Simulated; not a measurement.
# Magnetic order in a calculation of CuF₂

CuF₂ in the tetragonal space group P4/mmm. Collinear spins, LDA+U. Arrows show the moments; their direction in space is only a way to draw them. Other atoms are drawn small. Thin lines mark a cell that repeats in the calculation.

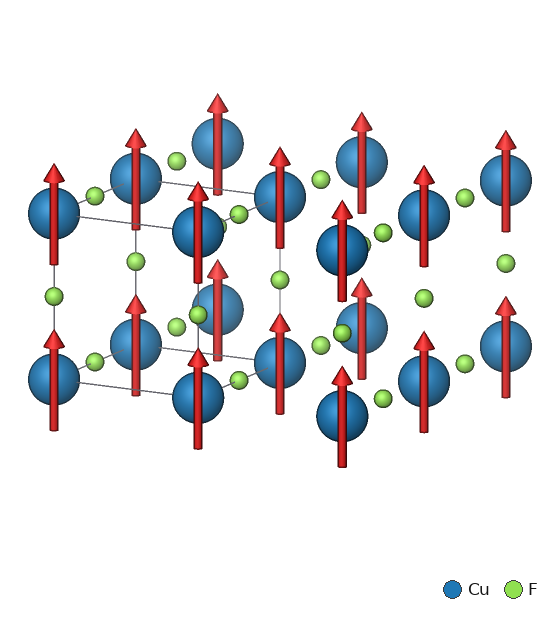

The Cu atoms carry 0.74 μB each, as the program attributes them to the atoms. The cell that ran holds one such atom, so the moments of all Cu atoms are parallel by construction. Whether this order is the lowest in energy takes runs of other orders to tell.

The run (SCF, LDA+U, spin-polarised, CuF2, 3 atoms, k-mesh 8×8×8, cutoff 420 eV) took 10 s on 2 threads of Arm Neoverse V2, shared host.
